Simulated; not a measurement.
**SnO2 (P4_2/mnm): Y_Sn, q = +1**

How does the lattice of SnO2 (P4_2/mnm) respond to Y_Sn at charge +1, and which states lie at the filling edge? The model is a cell of 72 host atoms with 1 Sn taken out and 1 Y put in.

Main program and level: unnamed code; plane-wave PAW DFT, r2SCAN; relaxation and single points of a defect supercell at fixed charge in a uniform background.

### 1. The starting structure

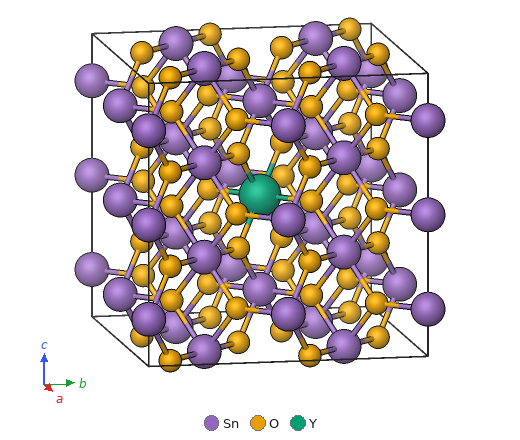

The starting structure, seen slightly off an axis (tin purple, oxygen orange, yttrium teal). Some periodic images of atoms are drawn too.

The cell holds 72 atoms: 23 Sn, 48 O and 1 Y. Cell: a = 9.516 Å, b = 9.516 Å, c = 9.602 Å, α = 90.0°, β = 90.0°, γ = 90.0°. It derives from SnO2 (space group P4_2/mnm). Nearest the centre at fractional (0.500, 0.500, 0.667): Y68 at 0.00 Å, O71 at 2.06 Å, O18 at 2.06 Å, O28 at 2.07 Å, O45 at 2.07 Å, O34 at 2.07 Å, O51 at 2.07 Å, Sn62 at 3.20 Å. The cell carries charge +1.

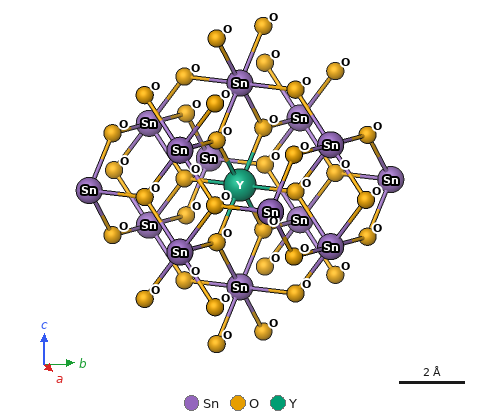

The atoms within 5 Å of the centre.

Structure file:

```xyz
72
Lattice="9.5155 0.0000 0.0000 0.0000 9.5155 0.0000 0.0000 0.0000 9.6020" Properties=species:S:1:pos:R:3 pbc="T T T"
Sn    2.3789    2.3789    1.6003
Sn    0.0000    0.0000    0.0000
O     0.9233    3.8345    1.6003
O     3.8345    0.9233    1.6003
O     1.4556    1.4556    0.0000
O     3.3022    3.3022    0.0000
Sn    2.3789    2.3789    4.8010
Sn    0.0000    0.0000    3.2007
O     0.9233    3.8345    4.8010
O     3.8345    0.9233    4.8010
O     1.4556    1.4556    3.2007
O     3.3022    3.3022    3.2007
Sn    2.3789    2.3789    8.0017
Sn    0.0000    0.0000    6.4014
O     0.9233    3.8345    8.0017
O     3.8345    0.9233    8.0017
O     1.4556    1.4556    6.4014
O     3.3022    3.3022    6.4014
Sn    2.3789    7.1366    1.6003
Sn    0.0000    4.7578    0.0000
O     0.9233    8.5922    1.6003
O     3.8345    5.6810    1.6003
O     1.4556    6.2134    0.0000
O     3.3022    8.0599    0.0000
Sn    2.3789    7.1366    4.8010
Sn    0.0000    4.7578    3.2007
O     0.9233    8.5922    4.8010
O     3.8345    5.6810    4.8010
O     1.4556    6.2134    3.2007
O     3.3022    8.0599    3.2007
Sn    2.3789    7.1366    8.0017
Sn    0.0000    4.7578    6.4014
O     0.9233    8.5922    8.0017
O     3.8345    5.6810    8.0017
O     1.4556    6.2134    6.4014
O     3.3022    8.0599    6.4014
Sn    7.1366    2.3789    1.6003
Sn    4.7578    0.0000    0.0000
O     5.6810    3.8345    1.6003
O     8.5922    0.9233    1.6003
O     6.2134    1.4556    0.0000
O     8.0599    3.3022    0.0000
Sn    7.1366    2.3789    4.8010
Sn    4.7578    0.0000    3.2007
O     5.6810    3.8345    4.8010
O     8.5922    0.9233    4.8010
O     6.2134    1.4556    3.2007
O     8.0599    3.3022    3.2007
Sn    7.1366    2.3789    8.0017
Sn    4.7578    0.0000    6.4014
O     5.6810    3.8345    8.0017
O     8.5922    0.9233    8.0017
O     6.2134    1.4556    6.4014
O     8.0599    3.3022    6.4014
Sn    7.1366    7.1366    1.6003
Sn    4.7578    4.7578    0.0000
O     5.6810    8.5922    1.6003
O     8.5922    5.6810    1.6003
O     6.2134    6.2134    0.0000
O     8.0599    8.0599    0.0000
Sn    7.1366    7.1366    4.8010
Sn    4.7578    4.7578    3.2007
O     5.6810    8.5922    4.8010
O     8.5922    5.6810    4.8010
O     6.2134    6.2134    3.2007
O     8.0599    8.0599    3.2007
Sn    7.1366    7.1366    8.0017
Y     4.7578    4.7578    6.4014
O     5.6810    8.5922    8.0017
O     8.5922    5.6810    8.0017
O     6.2134    6.2134    6.4014
O     8.0599    8.0599    6.4014
```

Screening for the image-charge correction: ε∞ = (4.60, 4.60, 4.91), ε0 = (13.48, 13.48, 10.42), from a response run on this crystal (DFPT, PBEsol) at that run's own cell.

The cell's shortest repeat is 9.5 Å.

### 2. Relaxing the atoms, r2SCAN

Each atom starts 0.05 Å or so off its site in a random direction: a symmetric start keeps its symmetry, and would miss off-centre moves and Jahn–Teller distortions. Forces are taken at one point at (¼, ¼, ¼). The cell holds 1 electron fewer than the neutral one, with a uniform background that keeps it neutral on the whole.

qp1.relax/input.yaml

```yaml
crystal:
  lattice:
    - [4.75775154, 0.0, 0.0]
    - [0.0, 4.75775154, 0.0]
    - [0.0, 0.0, 3.20068146]
  atoms:
    - { symbol: Sn, position: [0.5, 0.5, 0.5] }
    - { symbol: Sn, position: [0.0, 0.0, 0.0] }
    - { symbol: O, position: [0.19405723, 0.80594277, 0.5] }
    - { symbol: O, position: [0.80594277, 0.19405723, 0.5] }
    - { symbol: O, position: [0.30594277, 0.30594277, 0.0] }
    - { symbol: O, position: [0.69405723, 0.69405723, 0.0] }
  supercell: [2, 2, 3]
  defects: [{ substitution: { at: 67, symbol: "Y" } }]
total_charge: 1
basis:
  ecutwfc: 500
  xc_grid: 2
hamiltonian:
  xc: r2scan
  pseudopotentials: { kind: paw, paw: { folder: soft_1 } }
kpoints:
  mp_grid: { grid: [1, 1, 1], shift: [0.25, 0.25, 0.25] }
scf:
  occupations: { method: fixed }
  max_iter: 80
output:
  forces: true
  charged_corrections: { epsilon: [4.6, 4.6, 4.91], static_epsilon: [13.48, 13.48, 10.42] }
relax:
  f_tol: 0.02
  max_steps: 80
  random_displacement: { amplitude: 0.05, seed: 6727 }
checkpoint:
  write: "../qp1.relax.run"
  compress: false
  write_wavefunctions: true
  write_every: 100000
```

Command:

```console
$ dft run input.yaml --threads 4 --pin off --max-ram 15073MiB --backend cpu --events-out ev --progress --plain --runs-dir out
```

Numbers of over 12 decimals in the logs are rounded to 6 here.

Log:

```text
[... repeated set-up lines and file paths are left out, and long positions are rounded to six places ...]
Engine: dft, aarch64-unknown-linux-gnu
Pseudopotentials: kind: paw
Pseudopotential: Sn, paw, valence charge 14, recommended cutoff 500 eV (meta_gga), soft_1/Sn.paw
Pseudopotential: O, paw, valence charge 6, recommended cutoff 500 eV (meta_gga), soft_1/O.paw
Pseudopotential: Y, paw, valence charge 11, recommended cutoff 500 eV (meta_gga), soft_1/Y.paw
Functional definition: r2SCAN
  parameter k0 = 0.174
  parameter k1 = 0.065
  parameter a1 = 4.9479
  exchange = r2scan_x(k0 = k0, k1 = k1, a1 = a1)
  correlation = r2scan_c
Crystal: 72 atoms, lattice volume = 869.415 Å³
Basis set: ecut = 500 eV, 22119 PW (Γ), exchange–correlation on 144×144×144 points (8 copies of the dense FFT grid, shifted against one another)
Bands: 382, of which v1, the nominal top of the filled ones, is band 310 counted from 1 (309 counted from 0)
Symmetry: 1 space group operations
k-points: 1
Non-local potential: Sn, projectors of the file, l = 0: 2, l = 1: 2, l = 2: 2, l = 3: 1
Non-local potential: O, projectors of the file, l = 0: 2, l = 1: 2, l = 2: 1
Non-local potential: Y, projectors of the file, l = 0: 3, l = 1: 2, l = 2: 2, l = 3: 1
PAW form: soft (Blöchl's): semilocal exchange-correlation on the pseudo side does not see the compensation charge
PAW frozen core: Sn, regenerated for the run's functional (the file was generated under x = pbe(κ = 0.804, μ = 0.219515), c = pbe(β = 0.066725))
PAW frozen core: O, regenerated for the run's functional (the file was generated under x = pbe(κ = 0.804, μ = 0.219515), c = pbe(β = 0.066725))
PAW frozen core: Y, regenerated for the run's functional (the file was generated under x = pbe(κ = 0.804, μ = 0.219515), c = pbe(β = 0.066725))
PAW one-centre angular grid: Sn, 590 points (default); XC on 160 Gauss nodes
PAW one-centre angular grid: O, 302 points (default); XC on 160 Gauss nodes
PAW one-centre angular grid: Y, 590 points (default); XC on 160 Gauss nodes
Initial density: superposition of atomic densities (chi_scale 0.1, normalization cell, long waves kept (reshape's long-wave potential 0.09 eV rms))
Initial wavefunctions: pseudopotential atomic-orbital guess
Functional: x = r2scan, c = r2scan; τ floored in thin density (d = 2e-4 eV/Å³)
SCF iter   1: F=—  HF=-170067.635260 eV  |F-HF|=—  |Δ(HF+E_count)|=         —  Δρ=8.50e-2  dr2=6.35e1  dr2_τ=6.36e0  ethr=3.10e-3  ⟨swp⟩=4.0  Hψ=1212  notcnv=0  defer=70
preconditioner: auto → Resta (q_TF=auto, 2.579 Å⁻¹)  ε∞=3.3  [insulator: Δε(μ)=0.234 eV  Ē_g=20.825 eV  n_scr=250 (ndim 8)  ℏωp=31.3 eV  f_vac=0.000  ε∞_Penn≈3.3]
SCF iter   2: F=—  HF=-170058.895231 eV  |F-HF|=—  |Δ(HF+E_count)|=    8.74e0  Δρ=4.60e-2  dr2=1.25e1  dr2_τ=1.13e0  ethr=3.10e-3  ⟨swp⟩=3.0  Hψ=727  notcnv=0  defer=67
SCF iter   3: F=—  HF=-170060.647550 eV  |F-HF|=—  |Δ(HF+E_count)|=    1.75e0  Δρ=3.08e-2  dr2=9.87e0  dr2_τ=7.13e-1  ethr=2.02e-3  ⟨swp⟩=2.0  Hψ=504  notcnv=0  defer=70
SCF iter   4: F=—  HF=-170059.639250 eV  |F-HF|=—  |Δ(HF+E_count)|=    1.01e0  Δρ=1.14e-2  dr2=1.32e0  dr2_τ=8.53e-2  ethr=1.59e-3  ⟨swp⟩=2.0  Hψ=562  notcnv=0  defer=70
SCF iter   5: F=—  HF=-170059.900120 eV  |F-HF|=—  |Δ(HF+E_count)|=   2.61e-1  Δρ=2.21e-2  dr2=5.83e0  dr2_τ=2.84e-1  ethr=2.12e-4  ⟨swp⟩=3.0  Hψ=488  notcnv=0  defer=70  recentre
SCF iter   6: F=—  HF=-170059.660142 eV  |F-HF|=—  |Δ(HF+E_count)|=   2.40e-1  Δρ=6.43e-3  dr2=4.56e-1  dr2_τ=1.97e-2  ethr=2.12e-4  ⟨swp⟩=2.0  Hψ=463  notcnv=0  defer=70
SCF iter   7: F=—  HF=-170059.629069 eV  |F-HF|=—  |Δ(HF+E_count)|=   3.11e-2  Δρ=2.98e-3  dr2=8.77e-2  dr2_τ=6.16e-3  ethr=7.36e-5  ⟨swp⟩=2.0  Hψ=417  notcnv=0  defer=70
SCF iter   8: F=—  HF=-170059.628268 eV  |F-HF|=—  |Δ(HF+E_count)|=   8.01e-4  Δρ=1.46e-3  dr2=2.19e-2  dr2_τ=1.41e-3  ethr=1.42e-5  ⟨swp⟩=2.0  Hψ=461  notcnv=0  defer=70
SCF iter   9: F=—  HF=-170059.628234 eV  |F-HF|=—  |Δ(HF+E_count)|=   3.40e-5  Δρ=9.16e-4  dr2=9.42e-3  dr2_τ=6.77e-4  ethr=3.53e-6  ⟨swp⟩=2.0  Hψ=462  notcnv=0  defer=70
SCF iter  10: F=—  HF=-170059.628914 eV  |F-HF|=—  |Δ(HF+E_count)|=   6.79e-4  Δρ=4.18e-4  dr2=2.13e-3  dr2_τ=6.28e-5  ethr=1.52e-6  ⟨swp⟩=2.0  Hψ=319  notcnv=0  defer=67
SCF iter  11: F=—  HF=-170059.628991 eV  |F-HF|=—  |Δ(HF+E_count)|=   7.71e-5  Δρ=3.51e-4  dr2=1.42e-3  dr2_τ=9.19e-5  ethr=3.43e-7  ⟨swp⟩=2.0  Hψ=461  notcnv=0  defer=69
SCF iter  12: F=—  HF=-170059.628901 eV  |F-HF|=—  |Δ(HF+E_count)|=   8.98e-5  Δρ=9.46e-5  dr2=6.72e-5  dr2_τ=5.41e-6  ethr=2.30e-7  ⟨swp⟩=2.0  Hψ=459  notcnv=0  defer=69
SCF iter  13: F=—  HF=-170059.628906 eV  |F-HF|=—  |Δ(HF+E_count)|=   4.81e-6  Δρ=4.15e-5  dr2=1.33e-5  dr2_τ=1.42e-6  ethr=1.08e-8  ⟨swp⟩=2.0  Hψ=461  notcnv=0  defer=69
SCF iter  14: F=—  HF=-170059.628909 eV  |F-HF|=—  |Δ(HF+E_count)|=   3.13e-6  Δρ=4.06e-5  dr2=1.59e-5  dr2_τ=1.21e-6  ethr=1.61e-9  ⟨swp⟩=4.0  Hψ=1105  notcnv=0
SCF iter  15: F=-170059.628908 eV  HF=-170059.628908 eV  |F-HF|=6.43e-7  |Δ(HF+E_count)|=   4.06e-7  Δρ=1.19e-5  dr2=1.27e-6  dr2_τ=9.87e-8  ethr=1.61e-9  ⟨swp⟩=2.0  Hψ=1135  notcnv=0
SCF 1 converged in 15 iterations: F = -170059.628908 eV  dr2 = 1.27e-6
  greatest PAW one-centre occupation: 0.997 electrons in one spin orbital (limit 2), on the Y atom at site 67 (counted from 0), in its partial waves of l = 0
relax step   1: F+E_penalty+E_count = -170059.62890773 eV  Δ(F+E_penalty+E_count) = +0.000e0 eV  max|allowed force component| = 4.260e0 eV/Å  Δτ_max = 0.0000 Å  (15 SCF iters, dr2 threshold 1.00e-5 eV, accepted)
[... the SCF cycles and remarks between the steps are left out from here to the last step ...]
relax step   2: F+E_penalty+E_count = -170062.51600131 eV  Δ(F+E_penalty+E_count) = -2.887e0 eV  max|allowed force component| = 9.269e-1 eV/Å  Δτ_max = 0.1964 Å  (9 SCF iters, dr2 threshold 1.00e-4 eV, accepted)
relax step   3: F+E_penalty+E_count = -170062.82400495 eV  Δ(F+E_penalty+E_count) = -3.080e-1 eV  max|allowed force component| = 5.233e-2 eV/Å  Δτ_max = 0.0767 Å  (8 SCF iters, dr2 threshold 5.37e-5 eV, accepted)
SCF iter   1: F=—  HF=-170062.821016 eV  |F-HF|=—  |Δ(HF+E_count)|=         —  Δρ=1.04e-3  dr2=7.03e-3  dr2_τ=4.84e-2  ethr=1.15e-5  ⟨swp⟩=5.0  Hψ=875  notcnv=0  defer=70
SCF iter   2: F=—  HF=-170062.826347 eV  |F-HF|=—  |Δ(HF+E_count)|=   5.33e-3  Δρ=7.64e-4  dr2=5.38e-3  dr2_τ=4.44e-4  ethr=1.13e-6  ⟨swp⟩=2.0  Hψ=726  notcnv=0  defer=70
SCF iter   3: F=—  HF=-170062.825940 eV  |F-HF|=—  |Δ(HF+E_count)|=   4.07e-4  Δρ=3.99e-4  dr2=1.29e-3  dr2_τ=1.01e-4  ethr=8.68e-7  ⟨swp⟩=2.0  Hψ=460  notcnv=0  defer=70
SCF iter   4: F=—  HF=-170062.825903 eV  |F-HF|=—  |Δ(HF+E_count)|=   3.71e-5  Δρ=1.86e-4  dr2=2.38e-4  dr2_τ=1.90e-5  ethr=2.08e-7  ⟨swp⟩=3.0  Hψ=515  notcnv=0  defer=67
SCF iter   5: F=—  HF=-170062.825942 eV  |F-HF|=—  |Δ(HF+E_count)|=   3.90e-5  Δρ=1.12e-4  dr2=1.36e-4  dr2_τ=1.01e-5  ethr=3.83e-8  ⟨swp⟩=2.0  Hψ=508  notcnv=0  defer=67
SCF iter   6: F=—  HF=-170062.825919 eV  |F-HF|=—  |Δ(HF+E_count)|=   2.32e-5  Δρ=4.62e-5  dr2=2.02e-5  dr2_τ=2.11e-6  ethr=2.19e-8  ⟨swp⟩=2.0  Hψ=459  notcnv=0  defer=67
SCF iter   7: F=—  HF=-170062.827056 eV  |F-HF|=—  |Δ(HF+E_count)|=   1.14e-3  Δρ=1.82e-5  dr2=1.80e-6  dr2_τ=1.79e-7  ethr=3.25e-9  ⟨swp⟩=2.0  Hψ=338  notcnv=0  defer=67
SCF iter   8: F=—  HF=-170062.827057 eV  |F-HF|=—  |Δ(HF+E_count)|=   7.72e-7  Δρ=9.81e-6  dr2=8.35e-7  dr2_τ=8.40e-8  ethr=2.91e-10  ⟨swp⟩=2.0  Hψ=561  notcnv=0  defer=67
SCF iter   9: F=-170062.827057 eV  HF=-170062.827057 eV  |F-HF|=4.22e-8  |Δ(HF+E_count)|=   7.59e-8  Δρ=3.70e-6  dr2=7.74e-8  dr2_τ=9.71e-9  ethr=1.61e-11  ⟨swp⟩=3.0  Hψ=1287  notcnv=0
SCF 4 converged in 9 iterations: F = -170062.827057 eV  dr2 = 7.74e-8
relax step   4: F+E_penalty+E_count = -170062.82705722 eV  Δ(F+E_penalty+E_count) = -3.052e-3 eV  max|allowed force component| = 1.039e-2 eV/Å  Δτ_max = 0.0127 Å  (9 SCF iters, accepted)
NSCF: frozen V_eff on 1 k-points
the band table was solved once a step of the walk had ended and its energy, with any forces and stress, was formed, with the checks that follow a solve (1658 applications of the Hamiltonian). They found nothing against the state; [...]
iter 1 solved again at ethr=1.25e-11 eV; its pass at ethr=3.10e-3 eV (dr2=7.74e-8 eV) is discarded
SCF iter   1: F=—  HF=-170062.827057 eV  |F-HF|=—  |Δ(HF+E_count)|=         —  Δρ=3.70e-6  dr2=7.76e-8  dr2_τ=9.73e-9  ethr=1.25e-11  ⟨swp⟩=1.0  Hψ=1062  notcnv=0
SCF iter   2: F=-170062.827057 eV  HF=-170062.827057 eV  |F-HF|=1.16e-10  |Δ(HF+E_count)|=   5.06e-8  Δρ=2.45e-6  dr2=4.40e-8  dr2_τ=3.98e-9  ethr=1.25e-11  ⟨swp⟩=4.0  Hψ=943  notcnv=0
SCF 5 converged in 2 iterations: F = -170062.827057 eV  dr2 = 4.40e-8
NSCF: frozen V_eff on 1 k-points
the band table was solved once a step of the walk had ended and its energy, with any forces and stress, was formed, with the checks that follow a solve (1211 applications of the Hamiltonian). They found nothing against the state; [...]
SCF converged after 2 iterations
Free energy (F): -170062.827057 eV
Harris-Foulkes:  -170062.827057 eV  (|F-HF|=1.16e-10)
Internal energy: -170062.827057 eV  (E = F + TS)
E sigma→0 (E₀):  -170062.827057 eV
Fermi energy:    8.448704 eV
--- Per-component energies (eV) ---
  E_band       = -1950.505451
  E_kinetic    = 12398.602178
  E_local      = -38092.542953  (includes V_loc(G=0)·N_el)
  E_nonlocal   = 5855.499286
  E_hartree    = 17268.470583
  E_xc         = -6207.879967
  E_vxc        = -7048.726759  (∫ρ·V_xc dr)
  E_paw        = -111953.044561  (= ΣΔE_a)
  E_vpaw       = -10041.093412  (= ΣTr[D̂ρ^β])
  E_aug_tail   = 0.014880  (compensation charges beyond the density's cutoff)
  E_vtau       = 440.798270  (kinetic-family band-sum trace: ∫τ·v_τ [+ j·A + Jᵃ·Aᵃ] dr)
  E_ewald      = -49347.171765
  E_core_change = 15.225261  (= ΣΔE_core)
  E_smearing   = -0.000000  (= −TS)
  E_closure    = 0.000000  (closes the sum)
  E_deformation_potential = 17.761187  (in the stress; not in F)
  Σ components = -170062.827057   (vs F -170062.827057, Δ=0.00e0)
--- Forces (eV/Å), atoms counted from 1 ---
  atom   1  Sn     0.00372219     0.00725726     0.00036780
  atom   2  Sn    -0.00074941     0.00215944    -0.00257053
  [... 15 atoms left out ...]
  atom  18  O     -0.00227920    -0.00496345    -0.00628710
  [... 9 atoms left out ...]
  atom  28  O      0.00308631    -0.01012741    -0.00217196
  [... 5 atoms left out ...]
  atom  34  O      0.00922402     0.00158679     0.00109574
  [... 10 atoms left out ...]
  atom  45  O     -0.01040209    -0.00117143    -0.00124005
  [... 5 atoms left out ...]
  atom  51  O     -0.00147961     0.01014000     0.00070059
  [... 1 atom left out ...]
  atom  53  O      0.00003740    -0.00342220    -0.00227270
  [... 2 atoms left out ...]
  atom  56  Sn    -0.00064495    -0.00320760    -0.00275834
  [... 5 atoms left out ...]
  atom  62  Sn    -0.00051089     0.00285959     0.00189992
  [... 5 atoms left out ...]
  atom  68  Y     -0.00035676     0.00131303    -0.00052469
  [... 2 atoms left out ...]
  atom  71  O      0.00403907     0.00449498     0.00329436
  [... 1 atom left out ...]
  max |Σ_I F_I| component: 1.09e-3 eV/Å
--- Charged-cell corrections in eV (Makov–Payne, q = +1.000 e, ε = [13.480, 13.480, 10.420]) ---
  F (periodic)     = -170062.827057  (uncorrected; the corrections below are reported, never added to it)
  E_corr1          = +0.171879  (monopole, q²α_M/2ε̄L, of the cell on which ε is isotropic)
  F Makov-Payne    = -170062.655178  (F + E_corr1; no measured alignment; for a localised charge, not one spread in a band: unchecked)
  no potential alignment in this run, which stands beside a crystal: run the host's input off dft write-host-input, and read the two finished runs by dft place-levels (neither reads a slab, a wire or a sheet, whose cell leaves a vacuum)
--- Band table (eV) ---
  k-point 0: bands = ["-31.3773", "-12.7264", "-12.7110", "-12.6636", [... 374 left out ...] "20.7263", "20.8084", "20.8519", "20.9298"]
--- Relaxed structure (4 steps of the walk, 4 accepted, 0 SCFs on fresh bases) ---
  F+E_penalty+E_count = -170062.82705722 eV   max|allowed force component| = 1.039e-2 eV/Å
  atoms:
    - { symbol: Sn, position: [0.250558, 0.250561, 0.167092] }
    - { symbol: Sn, position: [0.000224, 0.000270, 0.000824] }
    [... 15 atoms left out ...]
    - { symbol: O, position: [0.338332, 0.338429, 0.667185] }
    [... 9 atoms left out ...]
    - { symbol: O, position: [0.398108, 0.602049, 0.485779] }
    [... 5 atoms left out ...]
    - { symbol: O, position: [0.398496, 0.602418, 0.848250] }
    [... 10 atoms left out ...]
    - { symbol: O, position: [0.602085, 0.398189, 0.485719] }
    [... 5 atoms left out ...]
    - { symbol: O, position: [0.602442, 0.398563, 0.848326] }
    [... 1 atom left out ...]
    - { symbol: O, position: [0.651793, 0.155254, 0.667003] }
    [... 2 atoms left out ...]
    - { symbol: Sn, position: [0.500282, 0.500379, 0.002686] }
    [... 5 atoms left out ...]
    - { symbol: Sn, position: [0.500263, 0.500311, 0.331353] }
    [... 5 atoms left out ...]
    - { symbol: Y, position: [0.500355, 0.500274, 0.667016] }
    [... 2 atoms left out ...]
    - { symbol: O, position: [0.662224, 0.662283, 0.666841] }
    [... 1 atom left out ...]
```

It took 3 min on 4 threads of Arm Neoverse V1, shared host; peak memory 2.8 GiB.

The steps of the relaxation:

| step | energy less that of the first step (eV) | largest force component (eV/Å) |
| --- | --- | --- |
| 1 | 0.0000 | 4.2596 |
| 2 | -2.8871 | 0.9269 |
| 3 | -3.1951 | 0.0523 |
| 4 | -3.1981 | 0.0104 |

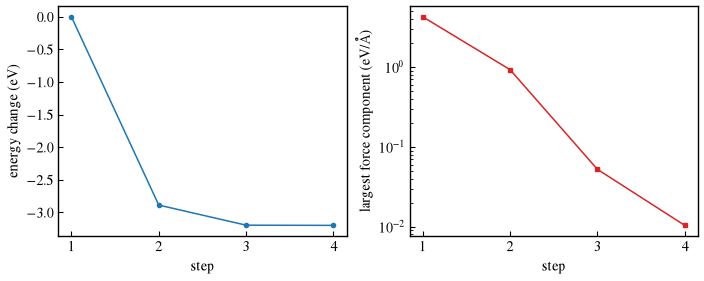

Energy and largest force along the relaxation.

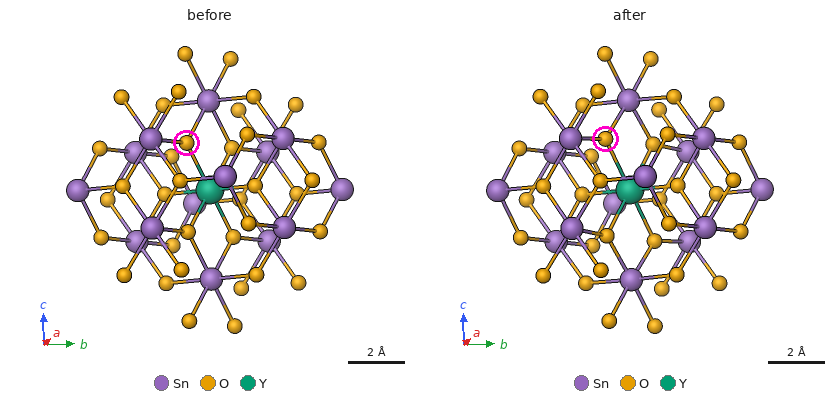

Before and after: the atoms that start within 5 Å of the centre. O51, which moves most, is ringed if it is among them.

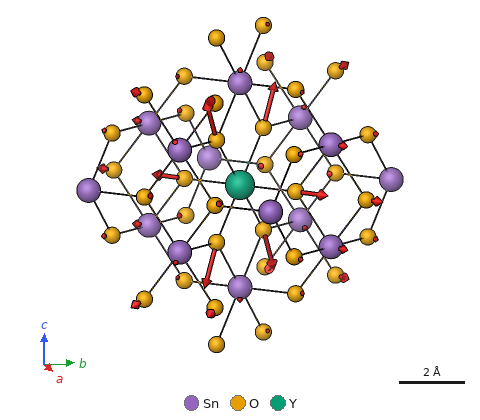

Displacements in the relaxation from the typed sites near the centre, exaggerated, the mean shift taken out; the longest in the cell stands for 0.16 Å.

The atoms that moved most (Å, from the sites as typed, ahead of the random displacement, the mean shift of all atoms taken out):

| atom | dx | dy | dz | length |
| --- | --- | --- | --- | --- |
| O51 | 0.049 | -0.045 | 0.141 | 0.156 |
| O45 | 0.045 | -0.049 | -0.140 | 0.155 |
| O28 | -0.049 | 0.045 | -0.140 | 0.155 |
| O34 | -0.045 | 0.048 | 0.140 | 0.155 |
| O71 | 0.085 | 0.085 | -0.002 | 0.121 |
| O18 | -0.085 | -0.085 | 0.002 | 0.121 |
| O23 | -0.041 | 0.026 | 0.017 | 0.052 |
| O41 | 0.026 | -0.041 | 0.017 | 0.051 |

The largest force component ends at 0.0104 eV/Å, within the tolerance of 0.02 eV/Å. The energy fell by 3.20 eV, counted from the randomly displaced start.

Neighbours of Y68 at the end:

| atom | distance (Å) |
| --- | --- |
| O18 | 2.179 |
| O71 | 2.179 |
| O45 | 2.216 |
| O51 | 2.216 |
| O34 | 2.216 |
| O28 | 2.217 |
| Sn62 | 3.223 |
| Sn56 | 3.223 |

[end of part 1 of 2]

[Logs are printed without paths, hosts, clocks, repeated set-up lines and the standing remarks that a program may print on its own settings, such as how far it seeks lower states.]

[Hosts, paths, dates, database ids (printed as entryN), source tags and the programs' standing remarks are cut or masked in the printed files.]

[A defect's name tells the site on which it was built; relaxed atoms can leave that site.]

[For some hosts the program warned that the k-mesh of the response run may be too coarse for force constants and the static dielectric constant; such warnings are not shown here.]
